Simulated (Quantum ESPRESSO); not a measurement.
# Angle-resolved view of bilayer T-SnS2, part 4 of 12

Wanted: the bands by layer, the work function or ionisation potential, and valence spectra of bilayer T-SnS2.

Quantum ESPRESSO 7.5; DFT, PBEsol, plane waves, ultrasoft GBRV pseudopotentials, scalar-relativistic (the session's first sound run).

So far, gap on the k-mesh (eV): step 2 (the crystal that the slab is cut from) 1.33.

### Step 6. Projected DOS and spectra

projwfc.x splits the states by atom and shell, which the spectra need, since each shell has its own cross section.

Contents of projwfc.in:

```
&projwfc
  prefix = 'pes'
  outdir = './tmp'
  filpdos = 'pes'
  ngauss = 0
  degauss = 0.00882
  DeltaE = 0.05
  Emin = -29.61
  Emax = 12.39
/
```

Command:

```sh
> OMP_NUM_THREADS=1 mpirun -n 8 projwfc.x -in projwfc.in > projwfc.out
```

Log:

```text
[banner, memory and clock lines left out]
Program PROJWFC v.7.5 starts

          URL

     ./tmp/pes.save/

     IMPORTANT: XC functional enforced from input :
     Exchange-correlation= PBESOL
                           (   1   4  10   8   0   0   0)
     Any further DFT definition will be discarded
     Please, verify this is what you really want

     negative rho (up, down):  5.197E-05 0.000E+00

     Gaussian broadening (read from input): ngauss,degauss=   0    0.008820

     Calling projwave ....
     one sub-group per band group will be used

     linear algebra parallelized on   4 procs

  Problem Sizes
  natomwfc =           34
  nx       =           17
  nbnd     =           34
  nkstot   =           19
  npwx     =         1016
  nkb      =          108

     Atomic states used for projection
     (read from pseudopotential files):

     state #   1: atom   1 (S  ), wfc  1 (l=0 m= 1)
     state #   2: atom   1 (S  ), wfc  2 (l=1 m= 1)
     state #   3: atom   1 (S  ), wfc  2 (l=1 m= 2)
     state #   4: atom   1 (S  ), wfc  2 (l=1 m= 3)
     state #   5: atom   2 (Sn ), wfc  1 (l=2 m= 1)
     state #   6: atom   2 (Sn ), wfc  1 (l=2 m= 2)
     state #   7: atom   2 (Sn ), wfc  1 (l=2 m= 3)
     state #   8: atom   2 (Sn ), wfc  1 (l=2 m= 4)
     state #   9: atom   2 (Sn ), wfc  1 (l=2 m= 5)
     state #  10: atom   2 (Sn ), wfc  2 (l=0 m= 1)
     state #  11: atom   2 (Sn ), wfc  3 (l=1 m= 1)
     state #  12: atom   2 (Sn ), wfc  3 (l=1 m= 2)
     state #  13: atom   2 (Sn ), wfc  3 (l=1 m= 3)
     state #  14: atom   3 (S  ), wfc  1 (l=0 m= 1)
     state #  15: atom   3 (S  ), wfc  2 (l=1 m= 1)
     state #  16: atom   3 (S  ), wfc  2 (l=1 m= 2)
     state #  17: atom   3 (S  ), wfc  2 (l=1 m= 3)
     state #  18: atom   4 (S  ), wfc  1 (l=0 m= 1)
     state #  19: atom   4 (S  ), wfc  2 (l=1 m= 1)
     state #  20: atom   4 (S  ), wfc  2 (l=1 m= 2)
     state #  21: atom   4 (S  ), wfc  2 (l=1 m= 3)
     state #  22: atom   5 (Sn ), wfc  1 (l=2 m= 1)
     state #  23: atom   5 (Sn ), wfc  1 (l=2 m= 2)
     state #  24: atom   5 (Sn ), wfc  1 (l=2 m= 3)
     state #  25: atom   5 (Sn ), wfc  1 (l=2 m= 4)
     state #  26: atom   5 (Sn ), wfc  1 (l=2 m= 5)
     state #  27: atom   5 (Sn ), wfc  2 (l=0 m= 1)
     state #  28: atom   5 (Sn ), wfc  3 (l=1 m= 1)
     state #  29: atom   5 (Sn ), wfc  3 (l=1 m= 2)
     state #  30: atom   5 (Sn ), wfc  3 (l=1 m= 3)
     state #  31: atom   6 (S  ), wfc  1 (l=0 m= 1)
     state #  32: atom   6 (S  ), wfc  2 (l=1 m= 1)
     state #  33: atom   6 (S  ), wfc  2 (l=1 m= 2)
     state #  34: atom   6 (S  ), wfc  2 (l=1 m= 3)

 k =   0.0000000000  0.0000000000  0.0000000000
==== e(   1) =   -21.00956 eV ====
     psi = 0.409*[#   8]+0.409*[#   9]+0.088*[#   6]+0.088*[#   7]+0.001*[#   3]
          +0.001*[#   4]+0.001*[#  16]+0.001*[#  17]
    |psi|^2 = 1.000
==== e(   2) =   -21.00956 eV ====
     psi = 0.409*[#   8]+0.409*[#   9]+0.088*[#   6]+0.088*[#   7]+0.001*[#   3]
          +0.001*[#   4]+0.001*[#  16]+0.001*[#  17]
    |psi|^2 = 1.000
==== e(   3) =   -20.97457 eV ====
     psi = 0.411*[#  25]+0.411*[#  26]+0.087*[#  23]+0.087*[#  24]+0.001*[#  20]
          +0.001*[#  21]+0.001*[#  33]+0.001*[#  34]
    |psi|^2 = 1.000
==== e(   4) =   -20.97457 eV ====
     psi = 0.411*[#  25]+0.411*[#  26]+0.087*[#  23]+0.087*[#  24]+0.001*[#  20]
          +0.001*[#  21]+0.001*[#  33]+0.001*[#  34]
    |psi|^2 = 1.000
==== e(   5) =   -20.96108 eV ====
     psi = 0.997*[#   5]+0.001*[#   2]+0.001*[#  15]
    |psi|^2 = 1.000
==== e(   6) =   -20.93207 eV ====
     psi = 0.411*[#   6]+0.411*[#   7]+0.089*[#   8]+0.089*[#   9]
    |psi|^2 = 1.000
==== e(   7) =   -20.93207 eV ====
     psi = 0.411*[#   6]+0.411*[#   7]+0.089*[#   8]+0.089*[#   9]
    |psi|^2 = 1.000
==== e(   8) =   -20.92527 eV ====
     psi = 0.997*[#  22]+0.001*[#  19]+0.001*[#  32]
    |psi|^2 = 1.000
==== e(   9) =   -20.89633 eV ====
     psi = 0.412*[#  23]+0.412*[#  24]+0.087*[#  25]+0.087*[#  26]
    |psi|^2 = 1.000
==== e(  10) =   -20.89633 eV ====
     psi = 0.412*[#  23]+0.412*[#  24]+0.087*[#  25]+0.087*[#  26]
    |psi|^2 = 1.000
==== e(  11) =   -14.02980 eV ====
     psi = 0.218*[#  14]+0.191*[#  10]+0.163*[#   1]+0.156*[#  18]+0.128*[#  27]
          +0.104*[#  31]+0.014*[#   2]+0.009*[#  32]+0.007*[#  15]+0.003*[#  19]
          +0.001*[#  28]
    |psi|^2 = 0.997
==== e(  12) =   -13.86962 eV ====
     psi = 0.195*[#  31]+0.192*[#  27]+0.169*[#  18]+0.138*[#   1]+0.129*[#  10]
          +0.105*[#  14]+0.024*[#  19]+0.020*[#  15]+0.015*[#  32]+0.010*[#   2]

    |psi|^2 = 0.997
==== e(  13) =   -12.25893 eV ====
     psi = 0.227*[#   1]+0.189*[#  31]+0.183*[#  14]+0.145*[#  18]+0.135*[#  11]
          +0.110*[#  28]+0.003*[#  19]+0.002*[#  15]+0.002*[#  27]+0.001*[#  10]

    |psi|^2 = 0.999
==== e(  14) =   -11.94753 eV ====
     psi = 0.216*[#  18]+0.200*[#  31]+0.180*[#  14]+0.161*[#   1]+0.130*[#  28]
          +0.105*[#  11]+0.003*[#  15]+0.003*[#  19]
    |psi|^2 = 0.999
==== e(  15) =    -5.73359 eV ====
     psi = 0.186*[#  15]+0.178*[#  19]+0.107*[#  10]+0.100*[#  27]+0.095*[#   2]
          +0.087*[#  32]+0.073*[#   1]+0.068*[#  31]+0.050*[#  14]+0.046*[#  18]

    |psi|^2 = 0.994
==== e(  16) =    -4.95867 eV ====
     psi = 0.151*[#  32]+0.145*[#   2]+0.119*[#  27]+0.114*[#  10]+0.091*[#  18]
          +0.088*[#  14]+0.074*[#  31]+0.074*[#  19]+0.070*[#   1]+0.064*[#  15]

    |psi|^2 = 0.992
[...]
psi = 0.250*[#   2]+0.247*[#  32]+0.232*[#  15]+0.223*[#  19]+0.008*[#  28]
          +0.007*[#  11]+0.006*[#  31]+0.006*[#   1]+0.005*[#  27]+0.005*[#  10]
          +0.002*[#  18]+0.002*[#  14]
[...]
psi = 0.180*[#  16]+0.180*[#  17]+0.121*[#  20]+0.121*[#  21]+0.087*[#   3]
          +0.087*[#   4]+0.047*[#  12]+0.047*[#  13]+0.037*[#  33]+0.037*[#  34]
          +0.024*[#  29]+0.024*[#  30]
[...]
psi = 0.180*[#  16]+0.180*[#  17]+0.121*[#  20]+0.121*[#  21]+0.087*[#   3]
          +0.087*[#   4]+0.047*[#  12]+0.047*[#  13]+0.037*[#  33]+0.037*[#  34]
          +0.024*[#  29]+0.024*[#  30]
[...]
psi = 0.144*[#  33]+0.144*[#  34]+0.121*[#  20]+0.121*[#  21]+0.095*[#   3]
          +0.095*[#   4]+0.057*[#  16]+0.057*[#  17]+0.051*[#  29]+0.051*[#  30]
          +0.028*[#  12]+0.028*[#  13]
[...]
psi = 0.144*[#  33]+0.144*[#  34]+0.121*[#  20]+0.121*[#  21]+0.095*[#   3]
          +0.095*[#   4]+0.057*[#  16]+0.057*[#  17]+0.051*[#  29]+0.051*[#  30]
          +0.028*[#  12]+0.028*[#  13]
[...]
psi = 0.252*[#   2]+0.252*[#  32]+0.208*[#  19]+0.198*[#  15]+0.020*[#  14]
[...]
+0.004*[#  12]+0.004*[#  13]+0.003*[#  14]+0.002*[#  28]
[...]
+0.003*[#  29]+0.003*[#  30]+0.002*[#  27]+0.001*[#  10]
[...]
+0.002*[#  11]+0.002*[#  14]+0.002*[#  10]
[...]
k =   0.0000000000  0.1924500894  0.0000000000
[...]
+0.001*[#   4]+0.001*[#  16]+0.001*[#  17]
[...]
+0.001*[#  21]+0.001*[#  33]+0.001*[#  34]
[...]
psi = 0.345*[#   6]+0.345*[#   7]+0.154*[#   8]+0.154*[#   9]
[...]
psi = 0.349*[#  23]+0.349*[#  24]+0.151*[#  25]+0.151*[#  26]
[...]
+0.002*[#  33]+0.002*[#  34]+0.001*[#  28]
[...]
+0.085*[#  11]+0.003*[#  15]+0.002*[#  19]
[...]
+0.008*[#   1]+0.006*[#  31]+0.004*[#  18]+0.002*[#  14]
[...]
+0.005*[#  30]+0.004*[#  10]+0.003*[#  12]+0.003*[#  13]
[...]
+0.003*[#  27]+0.002*[#  29]+0.002*[#  30]+0.002*[#  15]
[...]
+0.002*[#  29]+0.002*[#  30]+0.002*[#  12]+0.002*[#  13]
[...]
+0.005*[#  28]+0.004*[#  11]+0.004*[#  14]+0.002*[#  31]
[...]
+0.005*[#  11]+0.005*[#  14]+0.005*[#  18]+0.003*[#   1]
[...]
+0.003*[#  33]+0.003*[#  34]+0.001*[#  20]+0.001*[#  21]
[...]
k =   0.0000000000  0.2886751341  0.0000000000
[...]
psi = 0.259*[#   8]+0.259*[#   9]+0.241*[#   6]+0.241*[#   7]
[...]
psi = 0.254*[#  25]+0.254*[#  26]+0.246*[#  23]+0.246*[#  24]
[...]
+0.002*[#  14]
[...]
k =   0.0000000000  0.3849001788  0.0000000000
[...]
psi = 0.363*[#   8]+0.363*[#   9]+0.137*[#   6]+0.137*[#   7]
[...]
psi = 0.360*[#  25]+0.360*[#  26]+0.140*[#  23]+0.140*[#  24]
[...]
+0.002*[#  10]
[...]
k =   0.0000000000  0.4811252234  0.0000000000
[...]
psi = 0.414*[#   8]+0.414*[#   9]+0.086*[#   6]+0.086*[#   7]
[...]
psi = 0.412*[#  25]+0.412*[#  26]+0.088*[#  23]+0.088*[#  24]
[...]
+0.001*[#  13]
[...]
k =   0.0000000000 -0.5773502681  0.0000000000
[...]
psi = 0.428*[#   8]+0.428*[#   9]+0.072*[#   6]+0.072*[#   7]
[...]
psi = 0.426*[#  25]+0.426*[#  26]+0.074*[#  23]+0.074*[#  24]
[...]
+0.001*[#  17]
[...]
+0.001*[#  27]
[...]
+0.001*[#   1]
[...]
+0.002*[#  14]
[...]
k =   0.0833333333  0.1443375670  0.0000000000
[...]
+0.001*[#  14]
[...]
+0.001*[#  31]
[...]
psi = 0.957*[#   5]+0.020*[#   6]+0.020*[#   7]
[...]
psi = 0.369*[#   6]+0.369*[#   7]+0.131*[#   8]+0.131*[#   9]
[...]
psi = 0.957*[#  22]+0.019*[#  23]+0.019*[#  24]
[...]
psi = 0.371*[#  23]+0.371*[#  24]+0.129*[#  25]+0.129*[#  26]
[...]
+0.002*[#  31]
[...]
+0.001*[#  28]
[...]
+0.002*[#  18]
[...]
+0.001*[#  27]
[...]
+0.006*[#  28]
[...]
+0.001*[#  10]
[...]
k =   0.0833333333  0.2405626117  0.0000000000
[...]
+0.003*[#  18]
[...]
+0.002*[#   1]
[...]
k =   0.0833333333  0.3367876564  0.0000000000
[...]
+0.002*[#  29]+0.002*[#  30]
[...]
+0.002*[#  29]+0.002*[#  30]
[...]
psi = 0
[... cut ...]
#  19]+0.046*[#  32]+0.032*[#  15]+0.029*[#   2]
[...]
+0.005*[#  32]+0.002*[#  19]
[...]
+0.002*[#   2]
[...]
k =   0.0833333333  0.4330127011  0.0000000000
[...]
+0.002*[#  29]+0.002*[#  30]
[...]
+0.014*[#  31]+0.008*[#  18]+0.002*[#  10]
[...]
+0.006*[#   1]+0.006*[#  31]+0.002*[#  10]
[...]
+0.013*[#   1]+0.013*[#  18]
[...]
+0.003*[#  13]+0.002*[#  14]+0.002*[#  10]
[...]
+0.002*[#  12]+0.002*[#  13]
[...]
+0.002*[#   1]+0.002*[#  11]
[...]
+0.003*[#  31]
[...]
+0.002*[#  15]+0.002*[#  27]
[...]
+0.001*[#  10]
[...]
+0.001*[#   1]+0.001*[#  18]+0.001*[#  27]
[...]
k =   0.0833333333  0.5292377458  0.0000000000
[...]
+0.006*[#   1]+0.006*[#  14]+0.002*[#   2]+0.002*[#  15]
[...]
+0.007*[#  18]+0.006*[#  31]+0.002*[#  19]+0.002*[#  32]
[...]
+0.001*[#   3]+0.001*[#   4]+0.001*[#  16]+0.001*[#  17]
[...]
+0.001*[#  20]+0.001*[#  21]+0.001*[#  33]+0.001*[#  34]
[...]
+0.001*[#   4]
[...]
+0.002*[#   2]+0.001*[#  33]+0.001*[#  34]
[...]
+0.002*[#   9]+0.001*[#  23]+0.001*[#  24]+0.001*[#  32]
[...]
+0.001*[#   3]+0.001*[#   4]+0.001*[#   8]+0.001*[#   9]
    |psi|^2 = 0.998
==== e(  15) =    -7.13159 eV ====
     psi = 0.373*[#  10]+0.096*[#  27]+0.074*[#  16]+0.074*[#  17]+0.073*[#   3]
[...]
+0.011*[#   2]+0.003*[#  32]+0.002*[#  19]
    |psi|^2 = 0.992
==== e(  16) =    -7.06734 eV ====
     psi = 0.378*[#  27]+0.099*[#  10]+0.075*[#  33]+0.075*[#  34]+0.069*[#  20]
[...]
|psi|^2 = 0.992
==== e(  17) =    -4.83134 eV ====
     psi = 0.125*[#  11]+0.083*[#  16]+0.083*[#  17]+0.083*[#   3]+0.083*[#   4]
[...]
+0.013*[#   1]+0.005*[#  18]+0.002*[#  10]
    |psi|^2 = 0.993
==== e(  18) =    -4.66352 eV ====
     psi = 0.128*[#  28]+0.088*[#  33]+0.088*[#  34]+0.084*[#  20]+0.084*[#  21]
[...]
+0.012*[#  31]+0.007*[#  14]+0.001*[#  10]+0.001*[#  27]
    |psi|^2 = 0.993
==== e(  19) =    -2.94502 eV ====
     psi = 0.142*[#  16]+0.142*[#  17]+0.124*[#  12]+0.124*[#  13]+0.117*[#   3]
[...]
+0.019*[#  21]+0.017*[#  19]+0.011*[#  29]+0.011*[#  30]+0.008*[#  33]
          +0.008*[#  34]+0.007*[#  10]+0.006*[#  28]+0.005*[#  31]+0.004*[#   1]
          +0.003*[#  14]+0.003*[#  11]+0.002*[#  18]
    |psi|^2 = 0.990
==== e(  20) =    -2.89546 eV ====
     psi = 0.134*[#  20]+0.134*[#  21]+0.131*[#  33]+0.131*[#  34]+0.127*[#  29]
          +0.127*[#  30]+0.059*[#  19]+0.050*[#  15]+0.014*[#   3]+0.014*[#   4]
          +0.014*[#  11]+0.013*[#  27]+0.013*[#  32]+0.006*[#  18]+0.005*[#  16]
          +0.005*[#  17]+0.004*[#  12]+0.004*[#  13]+0.002*[#  31]+0.002*[#   2]
          +0.001*[#  28]
    |psi|^2 = 0.990
==== e(  21) =    -2.61722 eV ====
     psi = 0.127*[#  15]+0.111*[#  32]+0.099*[#   2]+0.072*[#  19]+0.060*[#   3]
          +0.060*[#   4]+0.050*[#  16]+0.050*[#  17]+0.047*[#  11]+0.036*[#  12]
          +0.036*[#  13]+0.030*[#  20]+0.030*[#  21]+0.027*[#  28]+0.026*[#  29]
          +0.026*[#  30]+0.026*[#  33]+0.026*[#  34]+0.015*[#   1]+0.015*[#  31]
          +0.011*[#  14]+0.009*[#  18]+0.004*[#  10]+0.002*[#  27]
    |psi|^2 = 0.993
==== e(  22) =    -2.41256 eV ====
     psi = 0.148*[#  19]+0.145*[#   2]+0.111*[#  32]+0.073*[#  15]+0.060*[#  28]
          +0.040*[#  33]+0.040*[#
```

Run time: 1.1 s. Hardware: 8 MPI ranks of Arm Neoverse V2, shared host; 7.8 s of CPU time.

Numbers from this step:

```yaml
zero_of_energy: valence-band maximum
gap_from_the_dos_mesh: 1.354 eV
share_of_occupied_states_in_no_projected_shell: 0.0047 of the occupied states in the window
```

The DOS has structure finer than the step of the table below, so its rows give means over 2 eV, whole bins alone (the curve runs from -21.2 to 5.06 eV). Peaks (eV: height): total -20.7: 74.5, -11.1: 9.36; S 3p -2.4: 3.89, -0.9: 7.24, -0.3: 8.33, 2.6: 2.35; S 3s -11.1: 8.16; Sn 5p -11.8: 0.889, -4.3: 1.18, -3.2: 0.970, -2.4: 1.21; Sn 5s -6.9: 1.76, -5.8: 0.722, 1.9: 0.650, 2.6: 1.52.

Table of DOS by E, zero at the valence-band maximum; means over each step; values in states/eV/cell:

```csv
E (eV),total,S 3p,S 3s,Sn 5p,Sn 5s,Sn 4d
-20,9.70,0.0222,0.0192,0.00257,4.1e-4,9.66
-18,0,0,0,0,0,0
-16,0,0,0,0,0,0
-14,0.496,0.0288,0.305,0.0374,0.124,3.3e-4
-12,3.31,0.0748,2.58,0.476,0.154,0.0203
-10,0.193,0.00195,0.170,0.0149,0.00386,0.00227
-8,0.251,0.0992,0.0133,3.6e-4,0.136,2.6e-4
-6,1.65,0.656,0.284,0.00996,0.690,0.00167
-4,2.48,1.58,0.139,0.698,0.0386,0.00341
-2,4.06,3.16,0.111,0.705,0.0286,0.00658
0,3.56,3.39,0.0265,0.0830,0.0123,0.0127
2,1.81,0.957,0.0194,0.0588,0.653,7.9e-4
4,0.983,0.236,0.0944,0.441,0.0812,1.2e-4
```

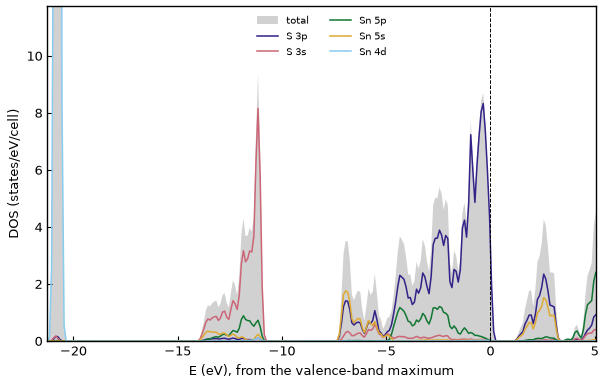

DOS against E. The peaks of deep states run off the scale.

Simulated valence spectra by photon energy, shown to 13 eV, since a deeper line would dwarf them at some energies; the 100 % can be that line's tail at the edge; this run's widths, added to any smearing of the DOS itself: Gaussian 0.35 eV, Lorentzian 0.05 eV. The intensity by binding energy, zero at the valence-band maximum; values in % of the maximum within 13 eV:

```csv
binding energy (eV),21.2 eV,150 eV,900 eV,1486.7 eV,9251.7 eV
0,47.4,47.4,24.8,16.8,4.06
2,46.2,43.5,26.5,20.5,12.2
4,31.1,27.2,19.1,15.8,11.5
6,7.18,12.6,12.9,12.7,20.8
8,0.160,0.273,0.342,0.322,0.404
10,0.0468,0.401,0.620,0.601,0.560
12,-,30.4,42.0,42.6,45.5
```

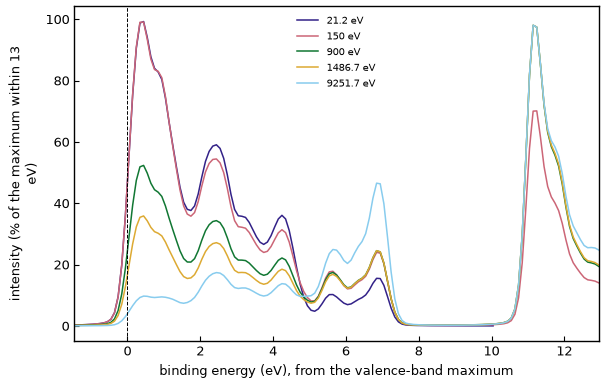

Intensity against binding energy.

Maxima picked by a test of local sharpness, so broad peaks and shoulders can be missing; peaks within 0.45 eV of a curve's cut are left out. Valence peaks, by row:

```csv
photon energy (eV),binding energy (eV),height (% of the maximum within 13 eV),main shell,its share (%)
21.2,6.868,15.78,S 3p,98.26
21.2,5.568,10.38,S 3p,98.47
21.2,4.268,36.12,S 3p,77.3
21.2,2.418,59.15,S 3p,84.7
21.2,0.4178,100,S 3p,98.78
150,20.77,273.7,Sn 4d,99.15
150,11.17,71.61,S 3s,96.21
150,6.868,24.34,S 3p,63.9
150,5.618,18,S 3p,56.65
150,4.268,31.43,S 3p,88.69
150,2.418,54.58,S 3p,92.36
150,0.3678,100,S 3p,98.85
900,20.77,3023,Sn 4d,99.93
900,11.17,100,S 3s,90.28
900,6.868,24.85,Sn 5s,50.06
900,5.618,17.54,S 3s,41.57
900,4.268,22.22,S 3p,61.73
900,2.418,34.39,S 3p,71.3
900,0.4178,52.69,S 3p,92.12
1487,20.77,2548,Sn 4d,99.93
1487,11.17,100,S 3s,90.43
1487,6.868,24.86,Sn 5s,60.62
1487,5.618,16.89,S 3s,43.23
1487,4.268,18.56,S 3p,48.76
1487,2.418,27.18,S 3p,59.46
1487,0.4178,36.07,S 3p,88.83
9252,20.77,676.9,Sn 4d,99.76
9252,11.17,100,S 3s,89.87
9252,6.868,47.27,Sn 5s,88.35
9252,5.668,25.07,Sn 5s,68.73
9252,4.268,13.88,Sn 5p,65.75
9252,2.468,17.44,Sn 5p,58.08
9252,0.4678,9.789,S 3p,61.21
```

The intensity has structure finer than the step of the table below, so its rows give means over 2 eV, whole bins alone (the curve runs from -21.2 to 1.46 eV). Peaks (eV: height): S K-beta -0.5: 99.9; S K-beta, E along x -0.5: 88.1; S K-beta, E along y -0.5: 88.1; S K-beta, E along z -0.5: 123; S L2,3 -11.1: 98.3.

Shapes are the site's partial DOS without matrix elements, which overweights lines from ligand s bands. Table of intensity by emission energy less the core level's binding energy, zero at the valence-band maximum; means over each step; values in % of the unpolarised maximum:

```csv
emission energy less the core level's binding energy (eV),S K-beta,"S K-beta, E along x","S K-beta, E along y","S K-beta, E along z","S L2,3"
-20,0.402,0.399,0.399,0.409,0.316
-18,0.167,0.162,0.162,0.176,0.0289
-16,0.230,0.217,0.217,0.256,0.0689
-14,0.837,0.607,0.607,1.30,5.72
-12,1.62,1.40,1.40,2.07,44.1
-10,0.933,0.947,0.947,0.905,5.66
-8,4.05,5.09,5.09,1.96,0.439
-6,13.7,13.9,13.9,13.3,5.08
-4,31.7,34.0,34.0,27.3,2.55
-2,61.1,59.7,59.7,63.9,2.03
0,57.7,51.2,51.2,70.8,0.500
```

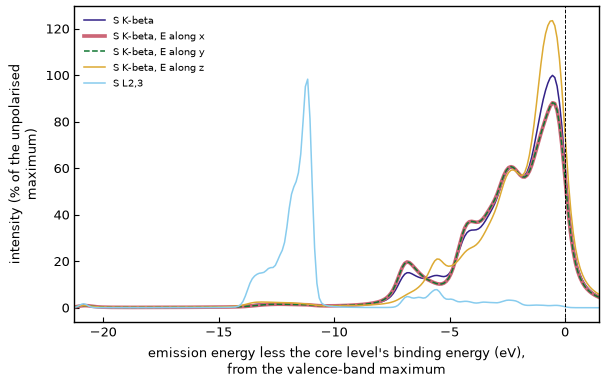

Intensity, plotted against emission energy less the core level's binding energy.

[end of part 4 of 12]

[Logs are printed without paths, hosts, clocks, repeated set-up lines and the standing remarks that a program may print on its own settings, such as how far it seeks lower states.]

[Hosts, paths, dates, database ids (printed as entryN), source tags and the programs' standing remarks are cut or masked in the printed files.]

[Maps of the electrostatic potential energy from the unnamed code leave out the sawtooth potential of an applied field or a dipole correction, so their vacuum need not be flat; work functions include it.]
